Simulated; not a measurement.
## MgO (Fm-3m): Li_Mg, q = 0

Aim: the structure, spin and electronic states of Li_Mg in MgO (Fm-3m) with charge 0. The model is a cell of 54 host atoms with 1 Mg taken out and 1 Li put in.

Main program and level: unnamed code; plane-wave PAW DFT, r2SCAN; relaxation and single points of a defect supercell.

## Step 1: The structure

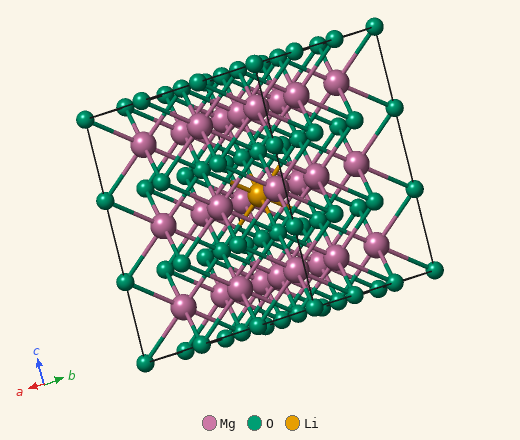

Start, viewed slightly off an axis; magnesium pink, oxygen teal, lithium orange. Bonds to atoms that aren't drawn are left out. Some periodic images of atoms are drawn too.

The cell holds 54 atoms: 26 Mg, 27 O and 1 Li. Cell: a = 8.925 Å, b = 8.925 Å, c = 8.925 Å, α = 60.0°, β = 60.0°, γ = 60.0°. It derives from MgO (space group Fm-3m). Nearest the centre at fractional (0.667, 0.667, 0.333): Li51 at 0.00 Å, O28 at 2.10 Å, O44 at 2.10 Å, O32 at 2.10 Å, O34 at 2.10 Å, O46 at 2.10 Å, O50 at 2.10 Å, Mg9 at 2.98 Å.

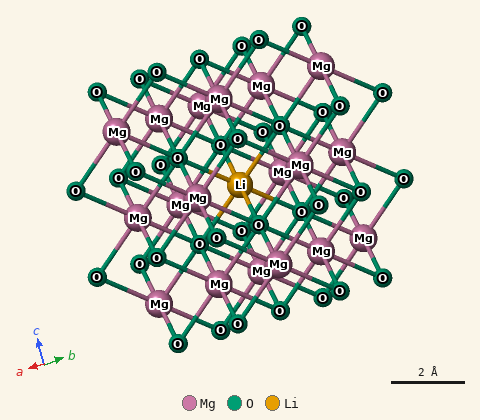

The atoms within 5 Å of the centre.

Known beforehand: the electronic dielectric constant, 3.24, and the static one, 10.37, from a response run on this crystal (DFPT, PBEsol) at that run's own cell.

The cell's shortest repeat is 8.9 Å.

The total moment is held at 1 μB.

## Step 2: Geometry, r2SCAN

Random displacements of about 0.05 Å break the site symmetry at the start, so that the relaxation can reach a distorted minimum if there is one. Forces are taken at one point at (¼, ¼, ¼). The electron count is odd, so at least one spin is unpaired; this run locks the moment at 1 μB.

Input file q0_M1.relax/input.yaml:

```yaml
crystal:
  lattice:
    - [0.0, 6.31124291, 6.31124291]
    - [6.31124291, 0.0, 6.31124291]
    - [6.31124291, 6.31124291, 0.0]
  atoms:
    - { symbol: Mg, position: [0.0, 0.0, 0.0] }
    - { symbol: O, position: [0.16666667, 0.16666667, 0.16666667] }
    - { symbol: Mg, position: [0.0, 0.0, 0.33333333] }
    - { symbol: O, position: [0.16666667, 0.16666667, 0.5] }
    - { symbol: Mg, position: [0.0, 0.0, 0.66666667] }
    - { symbol: O, position: [0.16666667, 0.16666667, 0.83333333] }
    - { symbol: Mg, position: [0.0, 0.33333333, 0.0] }
    - { symbol: O, position: [0.16666667, 0.5, 0.16666667] }
    - { symbol: Mg, position: [0.0, 0.33333333, 0.33333333] }
    - { symbol: O, position: [0.16666667, 0.5, 0.5] }
    - { symbol: Mg, position: [0.0, 0.33333333, 0.66666667] }
    - { symbol: O, position: [0.16666667, 0.5, 0.83333333] }
    - { symbol: Mg, position: [0.0, 0.66666667, 0.0] }
    - { symbol: O, position: [0.16666667, 0.83333333, 0.16666667] }
    - { symbol: Mg, position: [0.0, 0.66666667, 0.33333333] }
    - { symbol: O, position: [0.16666667, 0.83333333, 0.5] }
    - { symbol: Mg, position: [0.0, 0.66666667, 0.66666667] }
    - { symbol: O, position: [0.16666667, 0.83333333, 0.83333333] }
    - { symbol: Mg, position: [0.33333333, 0.0, 0.0] }
    - { symbol: O, position: [0.5, 0.16666667, 0.16666667] }
    - { symbol: Mg, position: [0.33333333, 0.0, 0.33333333] }
    - { symbol: O, position: [0.5, 0.16666667, 0.5] }
    - { symbol: Mg, position: [0.33333333, 0.0, 0.66666667] }
    - { symbol: O, position: [0.5, 0.16666667, 0.83333333] }
    - { symbol: Mg, position: [0.33333333, 0.33333333, 0.0] }
    - { symbol: O, position: [0.5, 0.5, 0.16666667] }
    - { symbol: Mg, position: [0.33333333, 0.33333333, 0.33333333] }
    - { symbol: O, position: [0.5, 0.5, 0.5] }
    - { symbol: Mg, position: [0.33333333, 0.33333333, 0.66666667] }
    - { symbol: O, position: [0.5, 0.5, 0.83333333] }
    - { symbol: Mg, position: [0.33333333, 0.66666667, 0.0] }
    - { symbol: O, position: [0.5, 0.83333333, 0.16666667] }
    - { symbol: Mg, position: [0.33333333, 0.66666667, 0.33333333] }
    - { symbol: O, position: [0.5, 0.83333333, 0.5] }
    - { symbol: Mg, position: [0.33333333, 0.66666667, 0.66666667] }
    - { symbol: O, position: [0.5, 0.83333333, 0.83333333] }
    - { symbol: Mg, position: [0.66666667, 0.0, 0.0] }
    - { symbol: O, position: [0.83333333, 0.16666667, 0.16666667] }
    - { symbol: Mg, position: [0.66666667, 0.0, 0.33333333] }
    - { symbol: O, position: [0.83333333, 0.16666667, 0.5] }
    - { symbol: Mg, position: [0.66666667, 0.0, 0.66666667] }
    - { symbol: O, position: [0.83333333, 0.16666667, 0.83333333] }
    - { symbol: Mg, position: [0.66666667, 0.33333333, 0.0] }
    - { symbol: O, position: [0.83333333, 0.5, 0.16666667] }
    - { symbol: Mg, position: [0.66666667, 0.33333333, 0.33333333] }
    - { symbol: O, position: [0.83333333, 0.5, 0.5] }
    - { symbol: Mg, position: [0.66666667, 0.33333333, 0.66666667] }
    - { symbol: O, position: [0.83333333, 0.5, 0.83333333] }
    - { symbol: Mg, position: [0.66666667, 0.66666667, 0.0] }
    - { symbol: O, position: [0.83333333, 0.83333333, 0.16666667] }
    - { symbol: Li, position: [0.66666667, 0.66666667, 0.33333333] }
    - { symbol: O, position: [0.83333333, 0.83333333, 0.5] }
    - { symbol: Mg, position: [0.66666667, 0.66666667, 0.66666667] }
    - { symbol: O, position: [0.83333333, 0.83333333, 0.83333333] }
  host:
    repeats: [3, 3, 3]
    atoms:
      - { symbol: Mg, position: [0.0, 0.0, 0.0] }
      - { symbol: O, position: [0.5, 0.5, 0.5] }
basis:
  ecutwfc: 500
  xc_grid: 2
hamiltonian:
  xc: r2scan
  pseudopotentials: { kind: paw, paw: { folder: soft_1 } }
kpoints:
  mp_grid: { grid: [1, 1, 1], shift: [0.25, 0.25, 0.25] }
magnetization:
  spin_polarized: true
  initial_magnetization: 1
  spin_locking: { lock_magnetization: hard }
scf:
  occupations: { method: fixed }
  max_iter: 100
output:
  forces: true
  charged_corrections:
    epsilon: 3.24
    static_epsilon: 10.37
    defect_position: [0.666667, 0.666667, 0.333333]
relax:
  f_tol: 0.02
  max_steps: 80
  random_displacement: { amplitude: 0.05, seed: 3692 }
checkpoint:
  write: "../q0_M1.relax.run"
  compress: false
  write_wavefunctions: true
  write_every: 100000
```

Run with:

```bash
$ dft run input.yaml --threads 4 --pin off --max-ram 7536MiB --backend cpu --events-out ev --progress --plain --runs-dir out
```

Numbers of over 12 decimals in the logs are rounded to 6 here.

The program printed:

```text
[... repeated set-up lines and file paths are left out, and long positions are rounded to six places ...]
Warning: This run holds its total moment fixed (magnetization.spin_locking.lock_magnetization: hard) and mixes its density by anderson or broyden (scf.mixing.algorithm, typed or taken by auto). [...]
Engine: dft, x86_64-unknown-linux-gnu
Pseudopotentials: kind: paw
Pseudopotential: Mg, paw, valence charge 10, recommended cutoff 500 eV (meta_gga), soft_1/Mg.paw
Pseudopotential: O, paw, valence charge 6, recommended cutoff 500 eV (meta_gga), soft_1/O.paw
Pseudopotential: Li, paw, valence charge 3, recommended cutoff 500 eV (meta_gga), soft_1/Li.paw
Functional definition: r2SCAN
  parameter k0 = 0.174
  parameter k1 = 0.065
  parameter a1 = 4.9479
  exchange = r2scan_x(k0 = k0, k1 = k1, a1 = a1)
  correlation = r2scan_c
Crystal: 54 atoms, lattice volume = 502.776 Å³
Basis set: ecut = 500 eV, 12675 PW (Γ), exchange–correlation on 144×144×144 points (8 copies of the dense FFT grid, shifted against one another)
Bands: 267, of which v1, the nominal top of the filled ones, is band 213 counted from 1 (212 counted from 0)
Symmetry: 1 space group operations
k-points: 1
Non-local potential: Mg, projectors of the file, l = 0: 3, l = 1: 2, l = 2: 1
Non-local potential: O, projectors of the file, l = 0: 2, l = 1: 2, l = 2: 1
Non-local potential: Li, projectors of the file, l = 0: 3, l = 1: 2, l = 2: 1
PAW form: soft (Blöchl's): semilocal exchange-correlation on the pseudo side does not see the compensation charge
PAW frozen core: Mg, regenerated for the run's functional (the file was generated under x = pbe(κ = 0.804, μ = 0.219515), c = pbe(β = 0.066725))
PAW frozen core: O, regenerated for the run's functional (the file was generated under x = pbe(κ = 0.804, μ = 0.219515), c = pbe(β = 0.066725))
PAW one-centre angular grid: Mg, 302 points (default); XC on 224 Gauss nodes
PAW one-centre angular grid: O, 302 points (default); XC on 160 Gauss nodes
PAW one-centre angular grid: Li, 302 points (default); XC on 295 of its mesh's 2161 points in the sphere
Initial density: superposition of atomic densities (chi_scale 0.1, normalization cell, long waves kept (reshape's long-wave potential 0.18 eV rms))
Starting moments: Σ|m| = 1 μB on 54 of 54 sites
Initial wavefunctions: pseudopotential atomic-orbital guess
Functional: x = r2scan, c = r2scan; τ floored in thin density (d = 2e-4 eV/Å³)
SCF iter   1: F=—  HF=-65716.441892 eV  |F-HF|=—  |Δ(HF+E_count)|=         —  Δρ=4.29e-2 (↑3.82e-2 ↓4.29e-2)  dr2=1.74e1  dr2_τ=4.62e-1  dr2_m=1.93e-1  M=1.000 μB ∫|m|=1.047 μB  β_m=1.20  ethr=3.10e-3  ⟨swp⟩=6.0  Hψ=1528  notcnv=0  defer=104
preconditioner: auto → Resta (q_TF=auto, 2.653 Å⁻¹)  ε∞=3.0  [insulator: Δε(μ)=0.056 eV  Ē_g=17.037 eV  n_scr=168 (ndim 8)  ℏωp=24.3 eV  f_vac=0.000  ε∞_Penn≈3.0]
spin=Collinear: Resta preconditioning applied to the charge; magnetization (m = ρ↑ − ρ↓) channel mixes plain (no charge-response kernel on spin).
SCF iter   2: F=—  HF=-65722.371985 eV  |F-HF|=—  |Δ(HF+E_count)|=    5.93e0  Δρ=2.83e-2 (↑2.83e-2 ↓2.78e-2)  dr2=8.80e0  dr2_τ=8.88e-2  dr2_m=4.09e-2  M=1.000 μB ∫|m|=1.162 μB  β_m=1.20  ethr=3.10e-3  ⟨swp⟩=3.0  Hψ=997  notcnv=0  defer=105  κ⁻¹=1.0e0(r=1)
SCF iter   3: F=—  HF=-65725.867828 eV  |F-HF|=—  |Δ(HF+E_count)|=    3.50e0  Δρ=1.54e-2 (↑1.28e-2 ↓1.54e-2)  dr2=2.94e0  dr2_τ=3.60e-2  dr2_m=3.92e-2  M=1.000 μB ∫|m|=1.219 μB  β_m=1.20  ethr=2.07e-3  ⟨swp⟩=2.0  Hψ=818  notcnv=0  defer=102  κ⁻¹=1.4e-1(r=2)
SCF iter   4: F=—  HF=-65727.068519 eV  |F-HF|=—  |Δ(HF+E_count)|=    1.20e0  Δρ=1.91e-2 (↑7.46e-3 ↓1.91e-2)  dr2=2.06e0  dr2_τ=7.32e-2  dr2_m=4.99e-1  M=1.000 μB ∫|m|=1.270 μB  β_m=1.20  ethr=6.91e-4  ⟨swp⟩=2.5  Hψ=864  notcnv=0  defer=105  κ⁻¹=1.0e-1(r=3)
SCF iter   5: F=—  HF=-65727.546979 eV  |F-HF|=—  |Δ(HF+E_count)|=   4.78e-1  Δρ=1.14e-2 (↑4.02e-3 ↓1.14e-2)  dr2=9.76e-1  dr2_τ=1.94e-2  dr2_m=1.25e-1  M=1.000 μB ∫|m|=1.223 μB  β_m=1.20  ethr=4.86e-4  ⟨swp⟩=2.0  Hψ=630  notcnv=0  defer=105  κ⁻¹=1.7e-2(r=4)
SCF iter   6: F=—  HF=-65727.559383 eV  |F-HF|=—  |Δ(HF+E_count)|=   1.24e-2  Δρ=4.56e-3 (↑2.65e-3 ↓4.56e-3)  dr2=1.46e-1  dr2_τ=2.64e-3  dr2_m=1.52e-2  M=1.000 μB ∫|m|=1.175 μB  β_m=1.20  ethr=2.30e-4  ⟨swp⟩=2.0  Hψ=602  notcnv=0  defer=105  κ⁻¹=4.8e-3(r=5)
SCF iter   7: F=—  HF=-65727.570548 eV  |F-HF|=—  |Δ(HF+E_count)|=   1.12e-2  Δρ=1.85e-3 (↑1.78e-3 ↓1.85e-3)  dr2=3.30e-2  dr2_τ=5.33e-4  dr2_m=4.87e-4  M=1.000 μB ∫|m|=1.171 μB  β_m=1.20  ethr=3.43e-5  ⟨swp⟩=2.0  Hψ=532  notcnv=0  defer=105  κ⁻¹=1.8e-3(r=6)
SCF iter   8: F=—  HF=-65727.586235 eV  |F-HF|=—  |Δ(HF+E_count)|=   1.57e-2  Δρ=1.25e-3 (↑6.27e-4 ↓1.25e-3)  dr2=9.59e-3  dr2_τ=3.08e-4  dr2_m=1.57e-3  M=1.000 μB ∫|m|=1.174 μB  β_m=1.20  ethr=7.76e-6  ⟨swp⟩=2.0  Hψ=870  notcnv=0  defer=105  κ⁻¹=4.1e-4(r=7)
SCF iter   9: F=—  HF=-65727.587942 eV  |F-HF|=—  |Δ(HF+E_count)|=   1.71e-3  Δρ=6.17e-4 (↑4.26e-4 ↓6.17e-4)  dr2=2.86e-3  dr2_τ=6.48e-5  dr2_m=2.79e-4  M=1.000 μB ∫|m|=1.173 μB  β_m=1.20  ethr=2.26e-6  ⟨swp⟩=2.0  Hψ=726  notcnv=0  defer=105  κ⁻¹=1.7e-4(r=8)
[...]
relax step   1: F+E_penalty+E_count = -65727.59074660 eV  Δ(F+E_penalty+E_count) = +0.000e0 eV  max|allowed force component| = 1.382e0 eV/Å  Δτ_max = 0.0000 Å  (17 SCF iters, dr2 threshold 1.00e-5 eV, accepted)
[...]
relax step   2: F+E_penalty+E_count = -65728.34586146 eV  Δ(F+E_penalty+E_count) = -7.551e-1 eV  max|allowed force component| = 6.685e-1 eV/Å  Δτ_max = 0.0676 Å  (11 SCF iters, dr2 threshold 1.00e-4 eV, accepted)
relax step   3: F+E_penalty+E_count = -65728.63337597 eV  Δ(F+E_penalty+E_count) = -2.875e-1 eV  max|allowed force component| = 6.799e-2 eV/Å  Δτ_max = 0.0524 Å  (13 SCF iters, dr2 threshold 2.79e-5 eV, accepted)
relax step   4: F+E_penalty+E_count = -65728.63448979 eV  Δ(F+E_penalty+E_count) = -1.114e-3 eV  max|allowed force component| = 4.765e-2 eV/Å  Δτ_max = 0.0075 Å  (14 SCF iters, accepted)
[...]
relax step   5: F+E_penalty+E_count = -65728.63577181 eV  Δ(F+E_penalty+E_count) = -1.282e-3 eV  max|allowed force component| = 7.195e-3 eV/Å  Δτ_max = 0.0044 Å  (14 SCF iters, accepted)
NSCF: frozen V_eff on 1 k-points
the band table was solved once a step of the walk had ended and its energy, with any forces and stress, was formed, with the checks that follow a solve (2227 applications of the Hamiltonian). They found nothing against the state; [...]
iter 1 solved again at ethr=1.00e-12 eV; its pass at ethr=3.10e-3 eV (dr2=2.79e-9 eV) is discarded
SCF iter   1: F=—  HF=-65728.635772 eV  |F-HF|=—  |Δ(HF+E_count)|=         —  Δρ=5.95e-7 (↑4.54e-7 ↓5.95e-7)  dr2=2.77e-9  dr2_τ=5.84e-11  dr2_m=2.10e-10  M=1.000 μB ∫|m|=1.184 μB  β_m=1.20  ethr=1.00e-12  ⟨swp⟩=3.0  Hψ=2070  notcnv=0
SCF iter   2: F=-65728.635772 eV  HF=-65728.635772 eV  |F-HF|=1.53e-9  |Δ(HF+E_count)|=   1.56e-9  Δρ=5.37e-7 (↑3.48e-7 ↓5.37e-7)  dr2=1.73e-9  dr2_τ=3.09e-11  dr2_m=1.33e-10  M=1.000 μB ∫|m|=1.184 μB  ethr=1.00e-12  ⟨swp⟩=2.0  Hψ=955  notcnv=0
SCF 6 converged in 2 iterations: F = -65728.635772 eV  dr2 = 1.73e-9
NSCF: frozen V_eff on 1 k-points
the band table was solved once a step of the walk had ended and its energy, with any forces and stress, was formed, with the checks that follow a solve (1563 applications of the Hamiltonian). They found nothing against the state; [...]
SCF converged after 2 iterations
Stability not checked: this state was not tested for a lower state beside it, because the mixer in use, unlike msr1, does not test its closes by its own steps (another_mixer; see scf.mixing.algorithm and scf.lower_state_search)
Magnetization: 1.0000 μB (213.0000 up, 212.0000 down)
Absolute magnetization: 1.1833 μB (∫|ρ↑−ρ↓|, with the PAW one-centre terms)
Spin contamination: 0.0011 ħ² per cell (⟨S²⟩ above its minimum at these occupations)
Per-site moments (μB) at R_I (Å): [(-0.000253111, 0.847175), (0.038654, 0.866705), (-0.000367022, 0.866469), [... 51 left out ...]
Free energy (F): -65728.635772 eV
Harris-Foulkes:  -65728.635772 eV  (|F-HF|=1.53e-9)
Internal energy: -65728.635772 eV  (E = F + TS)
E sigma→0 (E₀):  -65728.635772 eV
Fermi energy:    7.480201 (↑ 7.441548, ↓ 7.480201) eV
--- Per-component energies (eV) ---
  E_band       = -8286.299423
  E_kinetic    = 6542.923323
  E_local      = -44973.675901  (includes V_loc(G=0)·N_el)
  E_nonlocal   = 6446.441708
  E_hartree    = 15005.429600
  E_xc         = -2645.073981
  E_vxc        = -3810.636448  (∫ρ·V_xc dr)
  E_paw        = -12388.560953  (= ΣΔE_a)
  E_vpaw       = -2746.053367  (= ΣTr[D̂ρ^β])
  E_aug_tail   = 0.007989  (compensation charges beyond the density's cutoff)
  E_vtau       = 243.834242  (kinetic-family band-sum trace: ∫τ·v_τ [+ j·A + Jᵃ·Aᵃ] dr)
  E_ewald      = -33714.583737
  E_core_change = -1.543820  (= ΣΔE_core)
  E_smearing   = -0.000000  (= −TS)
  E_closure    = 0.000000  (closes the sum)
  Σ components = -65728.635772   (vs F -65728.635772, Δ=0.00e0)
--- Forces (eV/Å), atoms counted from 1 ---
  atom   1  Mg     0.00510660    -0.00358854    -0.00238331
  atom   2  O      0.00268478     0.00026065    -0.00208157
  [... 25 atoms left out ...]
  atom  28  O     -0.00150580    -0.00054797    -0.00317071
  [... 3 atoms left out ...]
  atom  32  O      0.00053085    -0.00486059    -0.00070468
  [... 1 atom left out ...]
  atom  34  O     -0.00211074     0.00003413     0.00104880
  atom  35  Mg    -0.00249767     0.00047151    -0.00210753
  [... 8 atoms left out ...]
  atom  44  O      0.00193673    -0.00098455    -0.00095167
  [... 1 atom left out ...]
  atom  46  O     -0.00061800     0.00362348    -0.00125636
  atom  47  Mg    -0.00012235    -0.00345055     0.00350333
  [... 2 atoms left out ...]
  atom  50  O     -0.00074336    -0.00196712     0.00002237
  atom  51  Li    -0.00248076     0.00311811     0.00282733
  [... 1 atom left out ...]
  atom  53  Mg    -0.00185510     0.00049403    -0.00122535
  [... 1 atom left out ...]
  max |Σ_I F_I| component: 5.00e-3 eV/Å
--- Band table (eV) ---
  k-point 0 ↑: bands = ["-67.5208", "-67.5207", "-67.5186", "-67.5178", [... 259 left out ...] "20.9860", "21.2048", "21.2395", "21.2436"]
  k-point 0 ↓: bands = ["-67.5212", "-67.5210", "-67.5189", "-67.5182", [... 259 left out ...] "21.0254", "21.2240", "21.2496", "21.2830"]
--- Relaxed structure (5 steps of the walk, 5 accepted, 0 SCFs on fresh bases) ---
  F+E_penalty+E_count = -65728.63577181 eV   max|allowed force component| = 7.195e-3 eV/Å
  atoms:
    - { symbol: Mg, position: [-0.000434, 0.000366, 0.000427] }
    - { symbol: O, position: [0.166599, 0.166622, 0.167001] }
    [... 25 atoms left out ...]
    - { symbol: O, position: [0.495966, 0.495950, 0.504141] }
    [... 3 atoms left out ...]
    - { symbol: O, position: [0.496086, 0.837054, 0.162999] }
    [... 1 atom left out ...]
    - { symbol: O, position: [0.495876, 0.837359, 0.504320] }
    - { symbol: Mg, position: [0.337246, 0.666544, 0.663067] }
    [... 8 atoms left out ...]
    - { symbol: O, position: [0.837312, 0.495809, 0.162773] }
    [... 1 atom left out ...]
    - { symbol: O, position: [0.837114, 0.496104, 0.504134] }
    - { symbol: Mg, position: [0.666622, 0.336671, 0.663380] }
    [... 2 atoms left out ...]
    - { symbol: O, position: [0.837236, 0.837284, 0.162948] }
    - { symbol: Li, position: [0.666295, 0.666708, 0.333638] }
    [... 1 atom left out ...]
    - { symbol: Mg, position: [0.666608, 0.666683, 0.663531] }
    [... 1 atom left out ...]
```

Elapsed: 2.9 min, on 4 threads of Intel Xeon Platinum 8259CL at 2.50GHz (Skylake/Cascade Lake), shared host; peak memory 2.5 GiB; 11 min of CPU time.

The steps of the relaxation:

```tsv
step	energy less that of the first step (eV)	largest force component (eV/Å)
1	0.0000	1.3822
2	-0.7551	0.6685
3	-1.0426	0.0680
4	-1.0437	0.0477
5	-1.0450	0.0072
```

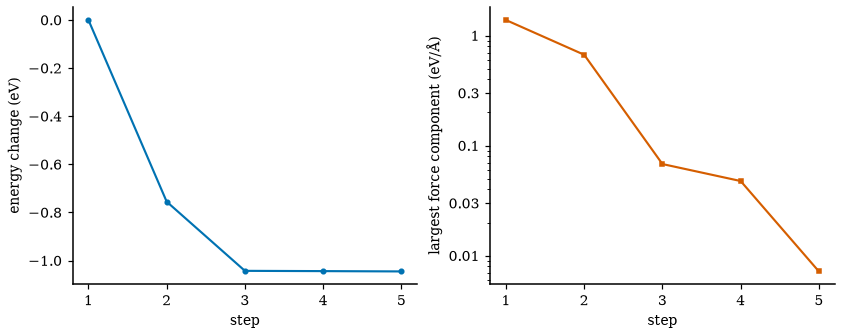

Energy and largest force along the relaxation.

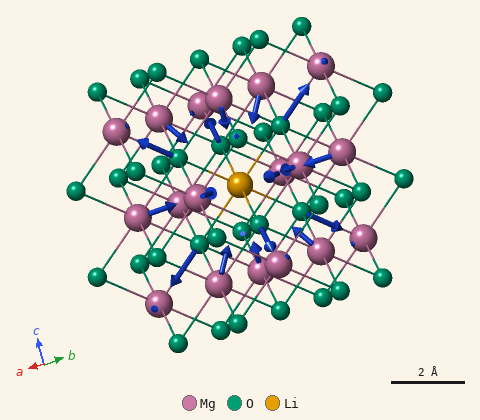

Displacements in the relaxation from the typed sites near the centre, exaggerated; the longest in the cell stands for 0.05 Å.

The atoms that moved most (Å, from the sites as typed, ahead of the random displacement):

```tsv
atom	dx	dy	dz	length
O44	-0.052	0.000	0.000	0.052
O34	0.052	0.000	0.000	0.052
O50	0.001	0.000	0.051	0.051
O28	0.000	0.000	-0.050	0.050
O46	0.001	0.049	0.000	0.049
O32	-0.001	-0.049	0.000	0.049
Mg13	0.025	-0.001	-0.025	0.035
Mg35	-0.024	0.001	0.025	0.035
```

The largest force component ends at 0.0072 eV/Å, within the tolerance of 0.02 eV/Å. The energy fell by 1.05 eV, counted from the randomly displaced start.

Neighbours of Li51 at the end:

```tsv
atom	distance (Å)
O32	2.151
O28	2.153
O46	2.154
O34	2.154
O50	2.155
O44	2.157
Mg35	2.939
Mg33	2.939
Mg21	2.940
Mg13	2.942
Mg15	2.942
Mg9	2.943
Mg37	2.944
Mg47	2.944
Mg53	2.946
Mg49	2.947
```

[end of part 1 of 2]

[Logs are printed without paths, hosts, clocks, repeated set-up lines and the standing remarks that a program may print on its own settings, such as how far it seeks lower states.]

[Hosts, paths, dates, database ids (printed as entryN), source tags and the programs' standing remarks are cut or masked in the printed files.]

[A defect's name tells the site on which it was built; relaxed atoms can leave that site.]

[For some hosts the program warned that the k-mesh of the response run may be too coarse for force constants and the static dielectric constant; such warnings are not shown here.]
